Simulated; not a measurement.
# Bilayer MgTi3S6: surface electronic structure, part 4 of 4

How far below the vacuum do the levels of bilayer MgTi3S6 lie, and where along the normal do they sit?

DFT, PBE, plane-wave PAW, default files, scalar-relativistic (the session's first sound run).

So far, work function, upper face (eV): step 3 (relaxation) 5.37; step 4 (bands by layer) 5.37.

### Step 5. With RPBE

This step: DFT, RPBE, plane-wave PAW, default files, scalar-relativistic.

The run is repeated with RPBE on the same cell, to see how much the levels hang on the functional.

input.yaml reads:

```yaml
crystal:
  lattice:
    - [3.495778066, 0.0, 0.0]
    - [1.747570513, 3.028102534, 0.0]
    - [0.0, 0.0, 30.8062184783]
  atoms:
    - { symbol: S, position: [0.666554148, 0.6671274116, 0.7408722947] }
    - { symbol: Ti, position: [0.9999042707, 0.0005479948, 0.6981971361] }
    - { symbol: S, position: [0.3332013917, 0.3338604373, 0.6467385049] }
    - { symbol: Mg, position: [0.9998587114, 0.0004721038, 0.5965757763] }
    - { symbol: S, position: [0.6665351583, 0.6671481395, 0.5464905991] }
    - { symbol: Ti, position: [-0.0001240315, 0.0004415833, 0.4950286075] }
    - { symbol: S, position: [0.3332035911, 0.3338878988, 0.4525614435] }
    - { symbol: S, position: [0.6665835645, 0.6672788661, 0.3640183016] }
    - { symbol: Ti, position: [-7.97238e-05, 0.0007677792, 0.3192920861] }
    - { symbol: S, position: [0.3332117246, 0.3340589375, 0.2746743382] }
kpoints:
  mp_grid: { grid: [12, 12, 1] }
scf:
  occupations: { method: fermi_dirac, width: 0.05 }
  n_extra_bands: 11
hamiltonian:
  xc: rpbe
  pseudopotentials: { kind: paw }
output:
  forces: true
  write_potential: true
  volumetric_format: []
  eigenstates:
    kpoints:
      - [-0.33333333, 0.33333333, 0.0]
      - [-0.36666667, 0.31666667, 0.0]
      - [-0.4, 0.3, 0.0]
      - [-0.43333333, 0.28333333, 0.0]
      - [-0.46666667, 0.26666667, 0.0]
      - [0.5, 0.25, 0.0]
      # [... 40 more points ...]
      - [-0.36666667, 0.26666667, 0.0]
      - [-0.35, 0.3, 0.0]
    e_range: [-8.0, 4.0]
    unfold:
      supercell_matrix: [[1, 0, 0], [0, 1, 0], [0, 0, 1]]
      layers:
        axis: 3
        edges: [0.14483, 0.342572, 0.439368, 0.576179, 0.672467, 0.870716]
efield:
  axis: 3
  dipole_correction: true
```

The run is started by

```
$ dft run input.yaml --threads 4 --pin off --max-ram 12288MiB --backend cpu --events-out ev --progress --plain --runs-dir out
```

Numbers of over 12 decimals in the logs are rounded to 6 here.

The log of the run:

```text
[...]
Crystal: 10 atoms, lattice volume = 326.102 Å³
Basis set: ecut = 420 eV, 6349 PW (Γ), exchange–correlation on 48×48×432 points (8 copies of the dense FFT grid, shifted against one another)
Bands: 52, of which v1, the nominal top of the filled ones, is band 41 counted from 1 (40 counted from 0)
Symmetry: 1 space group operations
[...]
k-points: 74 of 144 (time reversal used)
[...]
SCF iter   1: F=—  HF=-14884.631754 eV  |F-HF|=—  |Δ(HF+E_count)|=         —  Δρ=4.87e-3  dr2=6.59e-1  ethr=1.77e-3  p=0.046 e·Å  D=2.56e-2 V/Å  ΔV_dip=-0.79 eV  dr2_dipole=2.91e-1  V_vac-E_F(+/−)=5.09/5.88 eV  ⟨swp⟩=9.2  Hψ=18058  notcnv=0
[...]
SCF iter  13: F=-14884.601564 eV  HF=-14884.601564 eV  |F-HF|=7.04e-8  |Δ(HF+E_count)|=   9.39e-9  Δρ=1.33e-6  dr2=6.44e-8  ethr=1.22e-10  p=0.022 e·Å  D=1.22e-2 V/Å  ΔV_dip=-0.38 eV  dr2_dipole=3.60e-8  V_vac-E_F(+/−)=5.28/5.66 eV  ⟨swp⟩=16.2  Hψ=31081  notcnv=0
SCF 1 converged in 13 iterations: F = -14884.601564 eV  dr2 = 6.44e-8
[...]
SCF converged after 13 iterations
Free energy (F): -14884.601564 eV
[...]
Internal energy: -14884.543352 eV  (E = F + TS)
E sigma→0 (E₀):  -14884.572458 eV
Entropy (-TS):   -0.058212 eV (-5.821 meV/atom)
Fermi energy:    2.708149 eV
Dipole field:    D = 0.012449 V/Å  (p = 0.022434 e·Å, saw-weighted, corrected)
Work function:   Φ+ = 5.2752 eV   Φ− = 5.6587 eV
[...]
--- Forces (eV/Å), atoms counted from 1 ---
  atom   1  S      0.00035259     0.00018947     0.32155188
  atom   2  Ti    -0.00074120    -0.00040138     0.12566694
  atom   3  S      0.00025455     0.00011431    -0.00506778
  atom   4  Mg     0.00037309     0.00042896     0.00557860
  atom   5  S     -0.00034455    -0.00067033     0.02292693
  atom   6  Ti     0.00043901     0.00086022    -0.02444220
  atom   7  S     -0.00028505    -0.00048866    -0.07393605
  atom   8  S      0.00014871     0.00087430     0.02393718
  atom   9  Ti    -0.00042013    -0.00052025    -0.09605610
  atom  10  S      0.00022317    -0.00038668    -0.30018223
  max |Σ_I F_I| component: 2.28e-5 eV/Å
--- Band table (eV; the first three rows and the last of 74) ---
  k-point 0: bands = [... 37 lower, 1.6076, 2.3493, 2.3509, 2.7766, 2.7782, 2.7789, 2.7804, 2.9581, ... 7 higher]
  k-point 1: bands = [... 37 lower, 1.6807, 1.7735, 2.0216, 2.7761, 2.8051, 2.9074, 2.9349, 3.1181, ... 7 higher]
  k-point 2: bands = [... 37 lower, 0.8001, 1.5668, 1.8184, 2.6990, 2.7578, 3.1147, 3.1729, 3.2107, ... 7 higher]
  k-point 73: bands = [... 37 lower, 0.1206, 0.7993, 0.9670, 2.2627, 2.3442, 2.7926, 3.7785, 3.7792, ... 7 higher]
```

Wall time 74 s (4 threads of Arm Neoverse V1, shared host); peak memory 1.2 GiB; 4.9 min of CPU time.

Numbers from this step:

- free energy: -14884.6016 eV
- energy at zero smearing: -14884.5725 eV
- smearing term TS: 0.05821 eV
- Fermi energy: 2.708 eV
- work function, upper face: 5.278 eV
- work function, lower face: 5.655 eV

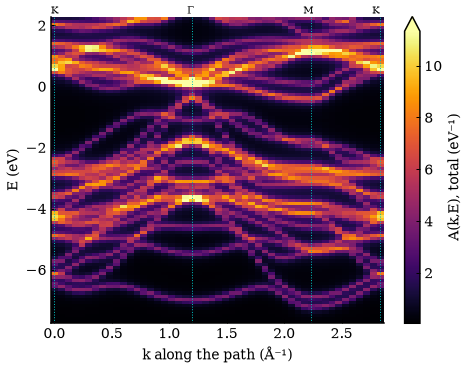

A(k,E), total over k along the path and E. Zero: Fermi level.

Peaks of A(k,E) at the labelled points: for each region the eleven nearest the zero at most, each over 6 % of that point's highest, and the highest may be left out; weight and spread sum the levels within three half widths or 0.3 eV, so near peaks share levels. Peaks of the spectral function, the first 40 of 113 rows:

| point | weight on | E (eV) | A (1/eV) | weight near the peak | rms spread of levels (eV) |
| --- | --- | --- | --- | --- | --- |
| K | total | -3.6 | 6.307 | 2 | 0.049 |
| K | total | -3.56 | 6.285 | 2 | 0.049 |
| K | total | -2.84 | 8.687 | 3 | 0.115 |
| K | total | -2.6 | 6.44 | 5 | 0.193 |
| K | total | -2.46 | 7.096 | 3 | 0.094 |
| K | total | 0.6 | 12.64 | 5 | 0.095 |
| K | total | 0.78 | 8.058 | 7 | 0.169 |
| K | total | 0.94 | 9.82 | 3 | 0.077 |
| K | total | 1.36 | 8.02 | 2 | 0.022 |
| K | total | 2.02 | 7.996 | 2 | 0.015 |
| K | top | -6.16 | 0.691 | 0.166 | 0.002 |
| K | top | -5.74 | 0.369 | 0.078 | 0 |
| K | top | -4.88 | 2.015 | 0.499 | 0.013 |
| K | top | -4.22 | 3.111 | 0.81 | 0.045 |
| K | top | -3.54 | 3.148 | 0.935 | 0.046 |
| K | top | -2.84 | 3.836 | 0.948 | 0.003 |
| K | top | 0.62 | 5.057 | 1.697 | 0.052 |
| K | top | 0.94 | 3.885 | 0.893 | 0.003 |
| K | top | 2.02 | 3.401 | 0.853 | 0.01 |
| K | middle | -6.16 | 3.66 | 0.878 | 0.002 |
| K | middle | -5.74 | 2.076 | 0.476 | 0 |
| K | middle | -4.92 | 3.447 | 0.878 | 0.018 |
| K | middle | -4.38 | 2.902 | 0.96 | 0.103 |
| K | middle | -3.62 | 2.234 | 0.656 | 0.046 |
| K | middle | -2.86 | 2.137 | 0.574 | 0.077 |
| K | middle | -2.48 | 0.55 | 0.187 | 0.092 |
| K | middle | 0.6 | 5.788 | 1.909 | 0.05 |
| K | middle | 0.94 | 4.076 | 0.943 | 0.017 |
| K | middle | 2 | 3.466 | 0.874 | 0.01 |
| K | bottom | -4.38 | 2.308 | 1.651 | 0.104 |
| K | bottom | -4.14 | 4.292 | 1.651 | 0.104 |
| K | bottom | -3.62 | 0.819 | 0.195 | 0.044 |
| K | bottom | -2.84 | 1.031 | 0.674 | 0.108 |
| K | bottom | -2.58 | 2.989 | 1.928 | 0.143 |
| K | bottom | -2.38 | 4.25 | 1.767 | 0.098 |
| K | bottom | 0.78 | 3.672 | 0.914 | 0.032 |
| K | bottom | 1.36 | 6.528 | 1.76 | 0.022 |
| Γ | total | -2.46 | 4.471 | 1 | 0 |
| Γ | total | -1.84 | 9.869 | 4 | 0.078 |
| Γ | total | -1.7 | 9.883 | 4 | 0.078 |

The planar mean, electrostatic potential oscillates, so the rows of the table below give means over windows of 1.57 Å about each position, cut where the curve ends. Its maxima inside the range that stand out by 2 % of the span (Å: eV): 12.6: 4.24, 16.1: -4.98, 17.7: -4.12, 19.1: -4.07, 20.7: -4.97. Its minima: 9.8: -8.99, 15.3: -9.40, 16.8: -7.53, 18.4: -10.6, 20.0: -7.52, 21.5: -9.39.

From the Fermi level. Table of planar mean, electrostatic potential by z; means over each step:

| z (Å) | planar mean, electrostatic potential (eV) |
| --- | --- |
| 0.79 | 5.53 |
| 2.35 | 5.65 |
| 3.92 | 5.66 |
| 5.49 | 5.65 |
| 7.06 | 4.37 |
| 8.63 | -5.58 |
| 10.20 | -7.62 |
| 11.77 | -1.23 |
| 13.34 | -1.22 |
| 14.91 | -8.25 |
| 16.48 | -6.59 |
| 18.05 | -7.26 |
| 19.62 | -6.27 |
| 21.19 | -7.52 |
| 22.76 | -5.59 |
| 24.33 | 4.39 |
| 25.90 | 5.27 |
| 27.47 | 5.28 |
| 29.04 | 5.28 |
| 30.61 | 5.37 |

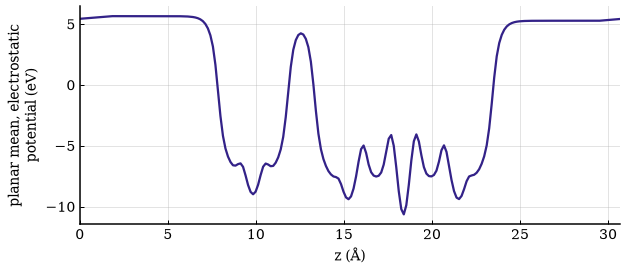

Planar mean, electrostatic potential, plotted against z.

Levels are drawn here with a half width of 0.08 eV, so heights of A(k,E) don't compare between steps with other widths.

Side by side:

| quantity | this run | base run | difference |
| --- | --- | --- | --- |
| work function, upper face (eV) | 5.2779 | 5.3745 | -0.0966 |
| work function, lower face (eV) | 5.6552 | 5.7527 | -0.0975 |

One result that differs is the work function, upper face, 5.28 eV against 5.37 eV.

### Step 6. What came out

| Item | Value |
| --- | --- |
| work function | 5.37 eV (other face 5.75 eV) |

In words: The Fermi level of bilayer MgTi3S6 lies 5.37 eV (other face 5.75 eV) below the vacuum. At 21.2 eV the valence spectrum has its highest listed peaks within 10.8 eV at 0.2 eV (Ti 3d), 2.8 eV (S 3p), 3.9 eV (S 3p) and 6.5 eV (S 3p). At 1486.7 eV the valence spectrum has its highest listed peaks within 13 eV at 2.8 eV (S 3p), 4.0 eV (S 3p) and 12.6 eV (S 3s). The shell named is the one with most of the intensity, cross sections included, not always the one with most states there. In the main run, from 1486.7 eV towards hard X-rays the S 3s share grows by 26 points, as its cross section falls more slowly with photon energy than those of the shells it gains on. With RPBE, the work function moves from 5.37 to 5.28 eV. The run has no spin polarisation and ends without a clear gap; magnetic or distorted states weren't searched for. The structure comes from a computed Materials Project entry, not from a measurement. The in-plane lattice is the parent's, not this functional's own. Small or evenly spaced maxima in the DOS and spectra can be ripples of the k-mesh.

[Logs are printed without paths, hosts, clocks, repeated set-up lines and the standing remarks that a program may print on its own settings, such as how far it seeks lower states.]

[Hosts, paths, dates, database ids (printed as entryN), source tags and the programs' standing remarks are cut or masked in the printed files.]

[Maps of the electrostatic potential energy from the program leave out the sawtooth potential of an applied field or a dipole correction, so their vacuum need not be flat; work functions include it.]
